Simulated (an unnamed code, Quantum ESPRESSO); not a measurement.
## Preparing K2TiF6 (P-3m1) as a host crystal

Before any defect goes in: K2TiF6 (P-3m1) at rest, and how it screens a charge.

Program: the unnamed code. Level of theory: plane-wave PAW DFT, PBEsol; relaxation of the host's cell and atoms, in the first sound run; inputs show where later runs differ. Results are calculated unless marked as measured.

## (1) Set-up

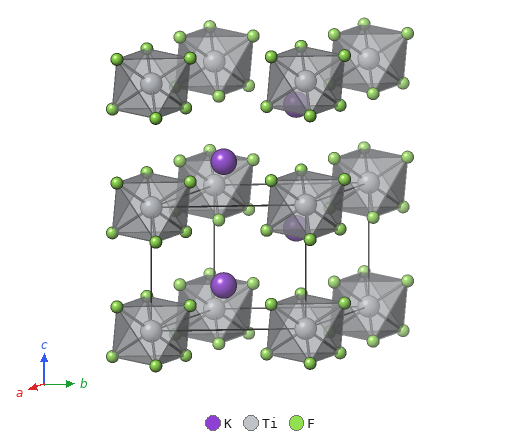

The cell as given, slightly off an axis (potassium purple, titanium light grey, fluorine green). 1×1×2 cells are drawn. Some periodic images of atoms are drawn too.

## (2) Host cell relaxation

Cell and atoms are relaxed together, until forces and stress fall under their thresholds.

File cell/input.yaml:

```yaml
crystal:
  lattice:
    - [5.6850566, 0.0, 0.0]
    - [-2.8425283, 4.9234034, 0.0]
    - [0.0, 0.0, 4.5901625]
  atoms:
    - { symbol: K, position: [0.33333333, 0.66666667, 0.69778717] }
    - { symbol: K, position: [0.66666667, 0.33333333, 0.30221283] }
    - { symbol: Ti, position: [0.0, 0.0, 0.0] }
    - { symbol: F, position: [0.31684026, 0.15842013, 0.77230011] }
    - { symbol: F, position: [0.84157987, 0.15842013, 0.77230011] }
    - { symbol: F, position: [0.84157987, 0.68315974, 0.77230011] }
    - { symbol: F, position: [0.15842013, 0.31684026, 0.22769989] }
    - { symbol: F, position: [0.68315974, 0.84157987, 0.22769989] }
    - { symbol: F, position: [0.15842013, 0.84157987, 0.22769989] }
basis:
  ecutwfc: 420
  xc_grid: 2
hamiltonian:
  xc: pbesol
kpoints:
  mp_grid: { grid: [6, 6, 6] }
scf:
  occupations: { method: fixed }
  max_iter: 100
relax:
  f_tol: 0.005
  max_steps: 60
  cell: {}
output:
  forces: true
  stress: true
checkpoint:
  write: "../cell.run"
  compress: false
  write_wavefunctions: false
  write_every: 100000
```

On the command line:

```
$ dft run input.yaml --threads 8 --pin off --max-ram 14131MiB --backend cpu --events-out ev --progress --plain --runs-dir out
```

Numbers of over 12 decimals in the logs are rounded to 6 here.

Log:

```text
[... repeated set-up lines and file paths are left out, and long positions are rounded to six places ...]
Engine: dft, x86_64-unknown-linux-gnu
Pseudopotentials: kind: paw
Pseudopotential: K, paw, valence charge 9, recommended cutoff 420 eV (normal), K.paw
Pseudopotential: Ti, paw, valence charge 12, recommended cutoff 420 eV (normal), Ti.paw
Pseudopotential: F, paw, valence charge 7, recommended cutoff 420 eV (normal), F.paw
Functional definition: PBEsol
  exchange = pbesol_x
  correlation = pbesol_c
Crystal: 9 atoms, lattice volume = 128.478 Å³
Basis set: ecut = 420 eV, 2535 PW (Γ), exchange–correlation on 80×80×64 points (8 copies of the dense FFT grid, shifted against one another)
Bands: 45, of which v1, the nominal top of the filled ones, is band 36 counted from 1 (35 counted from 0)
Symmetry: 12 space group operations
Space group: P-3m1 (ITA 164), of the structure as read, at distance tolerance 5.0e-5 Å
k-points: 34 of 216
Non-local potential: K, projectors of the file, l = 0: 3, l = 1: 2, l = 2: 2
Non-local potential: Ti, projectors of the file, l = 0: 3, l = 1: 2, l = 2: 3, l = 3: 1
Non-local potential: F, projectors of the file, l = 0: 2, l = 1: 2, l = 2: 1
PAW form: soft (Blöchl's): semilocal exchange-correlation on the pseudo side does not see the compensation charge
PAW frozen core: K, regenerated for the run's functional, and the local potential with it (the file was generated under x = pbe(κ = 0.804, μ = 0.219515), c = pbe(β = 0.066725))
PAW frozen core: Ti, regenerated for the run's functional, and the local potential with it (the file was generated under x = pbe(κ = 0.804, μ = 0.219515), c = pbe(β = 0.066725))
PAW frozen core: F, regenerated for the run's functional, and the local potential with it (the file was generated under x = pbe(κ = 0.804, μ = 0.219515), c = pbe(β = 0.066725))
PAW one-centre angular grid: K, 110 points (default); XC on 64 Gauss nodes
PAW one-centre angular grid: Ti, 590 points (default); XC on 64 Gauss nodes
PAW one-centre angular grid: F, 110 points (default); XC on 64 Gauss nodes
Initial density: superposition of atomic densities (neutral atoms: chi_scale 0, normalization atom), corrected by the library's trained network
Initial wavefunctions: pseudopotential atomic-orbital guess
Functional: x = pbesol(κ = 0.804, μ = 0.123457), c = pbesol(β = 0.046)
SCF iter   1: F=—  HF=-10321.334419 eV  |F-HF|=—  |Δ(HF+E_count)|=         —  Δρ=1.36e-2  dr2=1.65e-1  ethr=1.77e-3  ⟨swp⟩=4.0  Hψ=5623  notcnv=0  defer=204
preconditioner: auto → Resta (q_TF=auto, 2.477 Å⁻¹)  ε∞=3.8  [insulator: Δε(μ)=4.748 eV  Ē_g=15.785 eV  n_scr=26 (ndim 8)  ℏωp=26.2 eV  f_vac=0.070  ε∞_Penn≈3.8]
SCF iter   2: F=—  HF=-10321.299604 eV  |F-HF|=—  |Δ(HF+E_count)|=   3.48e-2  Δρ=5.20e-3  dr2=3.08e-2  ethr=2.29e-4  ⟨swp⟩=2.0  Hψ=2757  notcnv=0  defer=204
SCF iter   3: F=—  HF=-10321.293395 eV  |F-HF|=—  |Δ(HF+E_count)|=   6.21e-3  Δρ=1.27e-3  dr2=1.64e-3  ethr=4.27e-5  ⟨swp⟩=3.0  Hψ=2187  notcnv=0  defer=132
automatic band count: iteration 3 solves 42 bands in place of 45: the levels show a gap, and the empty bands left out lie too high to hold charge; the band table lists the bands solved (type scf.n_extra_bands for more)
SCF iter   4: F=—  HF=-10321.293244 eV  |F-HF|=—  |Δ(HF+E_count)|=   1.52e-4  Δρ=4.32e-4  dr2=1.70e-4  ethr=2.28e-6  ⟨swp⟩=2.0  Hψ=2667  notcnv=0  defer=132
SCF iter   5: F=—  HF=-10321.293301 eV  |F-HF|=—  |Δ(HF+E_count)|=   5.75e-5  Δρ=5.85e-5  dr2=3.91e-6  ethr=2.36e-7  ⟨swp⟩=2.7  Hψ=2822  notcnv=0  defer=34
SCF iter   6: F=—  HF=-10321.293270 eV  |F-HF|=—  |Δ(HF+E_count)|=   3.13e-5  Δρ=1.77e-5  dr2=4.10e-7  ethr=5.43e-9  ⟨swp⟩=2.0  Hψ=2629  notcnv=0  defer=23
SCF iter   7: F=-10321.293270 eV  HF=-10321.293270 eV  |F-HF|=1.65e-8  |Δ(HF+E_count)|=   8.86e-8  Δρ=3.11e-6  dr2=1.34e-8  ethr=1.39e-10  ⟨swp⟩=4.0  Hψ=4520  notcnv=0
SCF 1 converged in 7 iterations: F = -10321.293270 eV  dr2 = 1.34e-8
  greatest PAW one-centre occupation: 0.999 electrons in one spin orbital (limit 2), on the Ti atom at site 2 (counted from 0), in its partial waves of l = 0
relax step   1: F+E_penalty+E_count = -10321.29327012 eV  Δ(F+E_penalty+E_count) = +0.000e0 eV  max|allowed force component| = 1.342e-1 eV/Å  Δτ_max = 0.0000 Å  P = -0.042 GPa  Ω = 128.478 Å³  (7 SCF iters, dr2 threshold 1.00e-7 eV, accepted)
[... the SCF cycles and remarks between the steps are left out from here to the last step ...]
relax step   2: F+E_penalty+E_count = -10321.28664204 eV  Δ(F+E_penalty+E_count) = +6.628e-3 eV  max|allowed force component| = 1.991e-2 eV/Å  Δτ_max = 0.0195 Å  P = -0.425 GPa  Ω = 131.725 Å³  energy of the carried Pulay correction = -1.208e-2 eV  (6 SCF iters, dr2 threshold 9.00e-7 eV, accepted)
relax step   3: F+E_penalty+E_count = -10321.29277716 eV  Δ(F+E_penalty+E_count) = -6.135e-3 eV  max|allowed force component| = 1.336e-2 eV/Å  Δτ_max = 0.0094 Å  P = -0.097 GPa  Ω = 130.564 Å³  energy of the carried Pulay correction = -7.796e-3 eV  (6 SCF iters, dr2 threshold 6.45e-7 eV, accepted)
relax step   4: F+E_penalty+E_count = -10321.29346963 eV  Δ(F+E_penalty+E_count) = -6.925e-4 eV  max|allowed force component| = 4.193e-3 eV/Å  Δτ_max = 0.0040 Å  P = +0.007 GPa  Ω = 130.413 Å³  energy of the carried Pulay correction = -7.235e-3 eV  (6 SCF iters, dr2 threshold 4.03e-8 eV, accepted)
relax step   5: F+E_penalty+E_count = -10321.30179287 eV  Δ(F+E_penalty+E_count) = -8.323e-3 eV  max|allowed force component| = 4.210e-3 eV/Å  Δτ_max = 0.0000 Å  P = +0.134 GPa  Ω = 130.413 Å³  stress off target by 1.82e-1 GPa  SCF on the basis re-selected at this cell (its energy is not comparable with the rows above)  (6 SCF iters)
relax step   6: F+E_penalty+E_count = -10321.30055587 eV  Δ(F+E_penalty+E_count) = +1.237e-3 eV  max|allowed force component| = 2.691e-3 eV/Å  Δτ_max = 0.0020 Å  P = +0.055 GPa  Ω = 130.814 Å³  energy of the carried Pulay correction = -1.501e-3 eV  (5 SCF iters, dr2 threshold 8.24e-8 eV, accepted)
relax step   7: F+E_penalty+E_count = -10321.30006371 eV  Δ(F+E_penalty+E_count) = +4.922e-4 eV  max|allowed force component| = 4.598e-3 eV/Å  Δτ_max = 0.0024 Å  P = +0.003 GPa  Ω = 130.949 Å³  energy of the carried Pulay correction = -2.010e-3 eV  (6 SCF iters, dr2 threshold 1.43e-8 eV, accepted)
iter 1 solved again at ethr=1.72e-8 eV; its pass at ethr=3.10e-3 eV (dr2=1.24e-5 eV) is discarded
SCF iter   1: F=—  HF=-10321.302332 eV  |F-HF|=—  |Δ(HF+E_count)|=         —  Δρ=7.01e-5  dr2=5.72e-7  ethr=1.72e-8  ⟨swp⟩=3.0  Hψ=9163  notcnv=0  defer=216
SCF iter   2: F=—  HF=-10321.302304 eV  |F-HF|=—  |Δ(HF+E_count)|=   2.74e-5  Δρ=3.28e-5  dr2=1.83e-7  ethr=7.94e-10  ⟨swp⟩=2.0  Hψ=2425  notcnv=0  defer=176
SCF iter   3: F=—  HF=-10321.302314 eV  |F-HF|=—  |Δ(HF+E_count)|=   9.65e-6  Δρ=1.56e-5  dr2=4.37e-8  ethr=2.54e-10  ⟨swp⟩=2.2  Hψ=1986  notcnv=0  defer=176
SCF iter   4: F=—  HF=-10321.302316 eV  |F-HF|=—  |Δ(HF+E_count)|=   2.31e-6  Δρ=2.31e-6  dr2=1.88e-9  ethr=6.07e-11  ⟨swp⟩=2.0  Hψ=2321  notcnv=0  defer=176
SCF iter   5: F=-10321.302316 eV  HF=-10321.302316 eV  |F-HF|=5.55e-10  |Δ(HF+E_count)|=   3.78e-8  Δρ=2.71e-7  dr2=6.74e-11  ethr=1.00e-12  ⟨swp⟩=3.0  Hψ=5710  notcnv=0
SCF 8 converged in 5 iterations: F = -10321.302316 eV  dr2 = 6.74e-11
relax step   8: F+E_penalty+E_count = -10321.30231636 eV  Δ(F+E_penalty+E_count) = -2.253e-3 eV  max|allowed force component| = 4.612e-3 eV/Å  Δτ_max = 0.0000 Å  P = +0.019 GPa  Ω = 130.949 Å³  stress off target by 2.65e-2 GPa  SCF on the basis re-selected at this cell (its energy is not comparable with the rows above)  (5 SCF iters)
basis re-selected at this cell: Δ(F+E_penalty+E_count) = -2.253e-3 eV, ΔP = +0.016 GPa vs the last step (what re-selecting the basis moved, of the pressure what is left beyond the Pulay correction that the steps carried, after the strain that the cell walked [...]
SCF converged after 5 iterations
Free energy (F): -10321.302316 eV
Harris-Foulkes:  -10321.302316 eV  (|F-HF|=5.55e-10)
Internal energy: -10321.302316 eV  (E = F + TS)
E sigma→0 (E₀):  -10321.302316 eV
Fermi energy:    1.607115 eV
--- Per-component energies (eV) ---
  E_band       = -670.749306
  E_kinetic    = 2015.847061
  E_local      = -6082.011201  (includes V_loc(G=0)·N_el)
  E_nonlocal   = 471.613469
  E_hartree    = 2300.424045
  E_xc         = -837.067728
  E_vxc        = -1059.332652  (∫ρ·V_xc dr)
  E_paw        = -3703.843818  (= ΣΔE_a)
  E_vpaw       = -617.726462  (= ΣTr[D̂ρ^β])
  E_aug_tail   = 0.012096  (compensation charges beyond the density's cutoff)
  E_ewald      = -4486.886051
  E_core_change = 0.609810  (= ΣΔE_core)
  E_smearing   = -0.000000  (= −TS)
  E_closure    = -0.000000  (closes the sum)
  Σ components = -10321.302316   (vs F -10321.302316, Δ=0.00e0)
--- Forces (eV/Å), atoms counted from 1 ---
  atom   1  K     -0.00000000     0.00000000    -0.00095325
  atom   2  K     -0.00000000    -0.00000000     0.00095325
  atom   3  Ti    -0.00000000    -0.00000000     0.00000000
  atom   4  F      0.00143649     0.00082936     0.00461168
  atom   5  F     -0.00143649     0.00082936     0.00461168
  atom   6  F      0.00000000    -0.00165872     0.00461168
  atom   7  F     -0.00000000     0.00165872    -0.00461168
  atom   8  F     -0.00143649    -0.00082936    -0.00461168
  atom   9  F      0.00143649    -0.00082936    -0.00461168
  max |Σ_I F_I| component: 3.47e-18 eV/Å
--- Stress (GPa, compression-positive) ---
        0.015222       0.000000       0.000000
        0.000000       0.015222      -0.000000
        0.000000      -0.000000       0.026502
  P = ⅓ Tr σ = 0.0190 GPa (0.190 kbar)
--- Relaxed structure (6 steps of the walk, 6 accepted, 2 SCFs on fresh bases) ---
  F+E_penalty+E_count = -10321.30231636 eV   max|allowed force component| = 4.612e-3 eV/Å   (the final SCF, on the basis selected at the relaxed cell)
  cell:  # Å, volume = 130.9492 Å³
    - [5.711401, 0, 9.144878553299142e-18]
    - [-2.855700, 4.946218, -4.5724392766495766e-18]
    - [7.383651864168255e-18, 0, 4.635398]
  atoms:
    - { symbol: K, position: [0.333333, 0.666667, 0.699812] }
    - { symbol: K, position: [0.666667, 0.333333, 0.300188] }
    - { symbol: Ti, position: [0, -1.2478791169784655e-19, -1.2597400607471642e-19] }
    - { symbol: F, position: [0.314142, 0.157071, 0.774554] }
    - { symbol: F, position: [0.842929, 0.157071, 0.774554] }
    - { symbol: F, position: [0.842929, 0.685858, 0.774554] }
    - { symbol: F, position: [0.157071, 0.314142, 0.225446] }
    - { symbol: F, position: [0.685858, 0.842929, 0.225446] }
    - { symbol: F, position: [0.157071, 0.842929, 0.225446] }
```

Wall time 18 s (8 threads of AMD EPYC 7R43, shared host); peak memory 0.72 GiB.

The steps of the relaxation:

```
step  energy less that of the first step (eV)  largest force component (eV/Å)  pressure (GPa)  volume (Å³)
   1                                   0.0000                          0.1342           -0.04       128.48
   2                                   0.0066                          0.0199           -0.43       131.72
   3                                   0.0005                          0.0134           -0.10       130.56
   4                                  -0.0002                          0.0042            0.01       130.41
   5                                  -0.0085                          0.0042            0.13       130.41
   6                                  -0.0073                          0.0027            0.05       130.81
   7                                  -0.0068                          0.0046            0.00       130.95
  8*                                  -0.0090                          0.0046            0.02       130.95
```

Relaxation steps marked * repeat the geometry before them on a plane-wave basis chosen anew for their cell, so energy and pressure can jump there. The log counts 2 steps on a newly chosen plane-wave basis, not all of them marked here; energy and pressure can jump at such steps.

The run keeps the 12 symmetry operations that it works with, so distortions that break them were not tested.

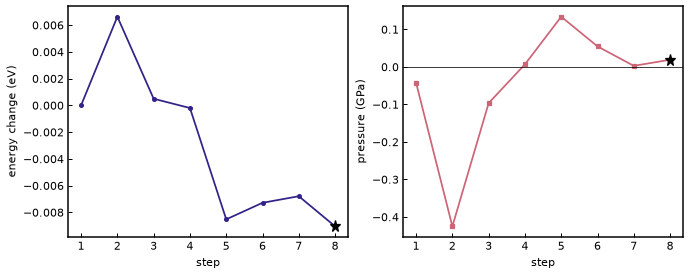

Energy and pressure along the relaxation. Stars mark steps on a basis chosen anew.

```
conventional cell, symmetrised  before  after  change
                         a (Å)   5.685  5.711  +0.5 %
                         b (Å)   5.685  5.711  +0.5 %
                         c (Å)   4.590  4.635  +1.0 %
              volume (Å³/atom)   14.28  14.55  +1.9 %
```

The atoms that moved most (Å, as changes of fractional coordinates times the final cell):

```
atom      dx      dy      dz  length
  F9  -0.012   0.007  -0.010   0.017
  F7   0.000  -0.013  -0.010   0.017
  F8   0.012   0.007  -0.010   0.017
  F4  -0.012  -0.007   0.010   0.017
  F6   0.000   0.013   0.010   0.017
  F5   0.012  -0.007   0.010   0.017
  K2   0.000   0.000  -0.009   0.009
  K1   0.000   0.000   0.009   0.009
```

This step gave:

```yaml
pressure: 0.01898 GPa
```

The relaxation ends with a largest force component of 0.0046 eV/Å and a pressure of 0.02 GPa.

## (3) Dielectric tensors of the host

The response to a uniform electric field gives the electronic dielectric tensor.

This step: plane-wave PAW DFPT, PBEsol; dielectric tensors, Born charges and zone-centre modes of the host (unnamed code).

File eps/input.yaml:

```yaml
crystal:
  lattice:
    - [5.7114009248, 0.0, 0.0]
    - [-2.8557004624, 4.9462182921, 0.0]
    - [0.0, 0.0, 4.6353978766]
  atoms:
    - { symbol: K, position: [0.3333333333, 0.6666666667, 0.6998121294] }
    - { symbol: K, position: [0.6666666667, 0.3333333333, 0.3001878706] }
    - { symbol: Ti, position: [0.0, 0.0, 0.0] }
    - { symbol: F, position: [0.3141424639, 0.157071232, 0.7745541278] }
    - { symbol: F, position: [0.842928768, 0.157071232, 0.7745541278] }
    - { symbol: F, position: [0.842928768, 0.6858575361, 0.7745541278] }
    - { symbol: F, position: [0.157071232, 0.3141424639, 0.2254458722] }
    - { symbol: F, position: [0.6858575361, 0.842928768, 0.2254458722] }
    - { symbol: F, position: [0.157071232, 0.842928768, 0.2254458722] }
basis:
  ecutwfc: 420
hamiltonian:
  xc: pbesol
kpoints:
  mp_grid: { grid: [5, 5, 5] }
scf:
  occupations: { method: fixed }
  max_iter: 100
phonons:
  method: dfpt
  dielectric: true
  rigid_motions: translations
```

Log:

```text
[...]
Crystal: 9 atoms, lattice volume = 130.949 Å³
Basis set: ecut = 420 eV, 2607 PW (Γ), exchange–correlation on 80×80×64 points (8 copies of the dense FFT grid, shifted against one another)
Bands: 45, of which v1, the nominal top of the filled ones, is band 36 counted from 1 (35 counted from 0)
Symmetry: 12 space group operations
k-points: 63 of 125 (irreducible under 1 space group operation, time reversal used)
[...]
SCF iter   1: F=—  HF=-10321.342584 eV  |F-HF|=—  |Δ(HF+E_count)|=         —  Δρ=1.34e-2  dr2=1.62e-1  ethr=1.77e-3  ⟨swp⟩=4.0  Hψ=10422  notcnv=0  defer=378
[...]
SCF iter   9: F=-10321.301997 eV  HF=-10321.301997 eV  |F-HF|=1.46e-11  |Δ(HF+E_count)|=  7.71e-10  Δρ=1.72e-7  dr2=3.70e-11  ethr=1.00e-12  ⟨swp⟩=14.1  Hψ=17505  notcnv=0
SCF 1 converged in 9 iterations: F = -10321.301997 eV  dr2 = 3.70e-11
[...]
NSCF: frozen V_eff on 9 k-points
DFPT response loops at Γ: preconditioner auto → none (the input reference at scf.mixing.eps_inf says where Resta's filter doesn't serve); β = 0.50; Broyden in place of MSR1
SCF converged after 9 iterations
Free energy (F): -10321.301997 eV
[...]
Internal energy: -10321.301997 eV  (E = F + TS)
E sigma→0 (E₀):  -10321.301997 eV
Fermi energy:    1.597090 eV
[...]
--- Band table (eV; the first three rows and the last of 63) ---
[...]
[... further k-points left out ...]
--- Phonons (Γ-DFPT): 6 representative perturbations + reference, on 63 of 125 k-points (Σ response iterations 24) ---
  k mesh reduced under 1 symmetry operation, with k and −k counted as one. Each operation leaves every solved perturbation unchanged. A smaller set is not considered because the run solves the response to a homogeneous field
  ASR residual: 4.215e-5 → 0.000e0 eV/Å²; symmetrization residual: 6.010e-6 eV/Å²
  ASR residual per site (eV/Å²): 3.67e-5 3.67e-5 3.52e-5 4.10e-5 4.10e-5 4.22e-5 4.22e-5 4.10e-5 4.10e-5
  Γ frequencies (cm⁻¹): 0.00 0.00 0.00 39.44 75.92 75.92 84.33 92.05 106.55 106.55 117.55 117.55 166.67 166.67 170.08 248.11 276.84 276.84 284.32 284.32 287.38 454.29 454.29 545.21 557.82 557.82 590.84
  ε∞ (high-frequency dielectric tensor):
        2.348931     0.000000     0.000000
        0.000000     2.348931     0.000000
        0.000000     0.000000     2.297043
  ε⁰ (static dielectric tensor: ions relaxed, cell fixed):
        9.464432    -0.000000     0.000000
       -0.000000     9.464432    -0.000000
        0.000000    -0.000000    10.685408
  ε⁰ − ε∞ (ionic part):
        7.115502    -0.000000     0.000000
       -0.000000     7.115502    -0.000000
        0.000000    -0.000000     8.388365
  softest optical mode at Γ: 39.44 cm⁻¹; the repairs (sum rule, projections) moved no ω² at Γ by more than (1.74 cm⁻¹)²
  Born effective charges Z* (e; rows j = field, columns β = displacement):
    site 0:
         1.28427    0.00000    0.00000
        -0.00000    1.28427    0.00000
         0.00000    0.00000    1.22459
    site 1:
         1.28427    0.00000    0.00000
        -0.00000    1.28427    0.00000
         0.00000    0.00000    1.22459
    site 2:
         4.19357   -0.00000    0.00000
        -0.00000    4.19357    0.00000
         0.00000    0.00000    4.03756
    site 3:
        -1.32487   -0.34269    0.47786
        -0.34269   -0.92916    0.27589
         0.49128    0.28364   -1.08112
    site 4:
        -1.32487    0.34269   -0.47786
         0.34269   -0.92916    0.27589
        -0.49128    0.28364   -1.08112
    site 5:
        -0.73131   -0.00000   -0.00000
        -0.00000   -1.52273   -0.55178
        -0.00000   -0.56729   -1.08112
    site 6:
        -0.73131   -0.00000   -0.00000
        -0.00000   -1.52273   -0.55178
        -0.00000   -0.56729   -1.08112
    site 7:
        -1.32487   -0.34269    0.47786
        -0.34269   -0.92916    0.27589
         0.49128    0.28364   -1.08112
    site 8:
        -1.32487    0.34269   -0.47786
         0.34269   -0.92916    0.27589
        -0.49128    0.28364   -1.08112
  Z* charge neutrality: 7.612e-6 e pre-enforcement
  k-mesh period / interband length: 23.2 Å / 0.87 Å = 26.54 at k = (0.0000, 0.0000, 0.0000), direct gap 5.021 eV — 14 or more, which is no proof of convergence
  optical modes at Γ without the LO–TO term, one row a degenerate level:
      ω (cm⁻¹)  modes    IR ((D/Å)²/amu)
         39.44      1             0.0000
         75.92      2             0.0000
         84.33      1             3.0795
         92.05      1             0.0000
[...]
optical modes at Γ + LO–TO along q̂ = [1.0000, 0.0000, 0.0000]:
      ω (cm⁻¹)  modes    IR ((D/Å)²/amu)
[...]
optical modes at Γ + LO–TO along q̂ = [0.0000, 1.0000, 0.0000]:
      ω (cm⁻¹)  modes    IR ((D/Å)²/amu)
[...]
optical modes at Γ + LO–TO along q̂ = [0.0000, 0.0000, 1.0000]:
      ω (cm⁻¹)  modes    IR ((D/Å)²/amu)
[...]
117.55      2             0.0000
        141.06      1             0.9903
        166.67      2             0.0003
        170.08      1             0.0000
        269.57      1             1.2635
        276.84      2             0.0000
        284.32      2             2.1126
        287.38      1             0.0000
        454.29      2             0.0000
        557.82      2            33.3358
        590.84      1             0.0000
        647.02      1            18.2341
```

Elapsed: 2.2 min, on 8 threads; peak memory 1.9 GiB.

Electronic dielectric tensor:

```
2.35 0.00 0.00
0.00 2.35 0.00
0.00 0.00 2.30
```

Static dielectric tensor:

```
 9.46  0.00  0.00
 0.00  9.46  0.00
 0.00  0.00 10.69
```

The principal values of the electronic dielectric tensor are 2.30, 2.35 and 2.35. The principal values of the static dielectric tensor are 9.46, 9.46 and 10.69.

(Part 1 of 2 ends here.)

[Logs are printed without paths, hosts, clocks, repeated set-up lines and the standing remarks that a program may print on its own settings, such as how far it seeks lower states.]

[Hosts, paths, dates, database ids (printed as entryN), source tags and the programs' standing remarks are cut or masked in the printed files.]

[Runs of the host that timed out are not shown.]

[For some hosts the program warned that the k-mesh of the response run may be too coarse for force constants and the static dielectric constant; such warnings are not always shown.]

[This study's Quantum ESPRESSO runs used version 7.5.]
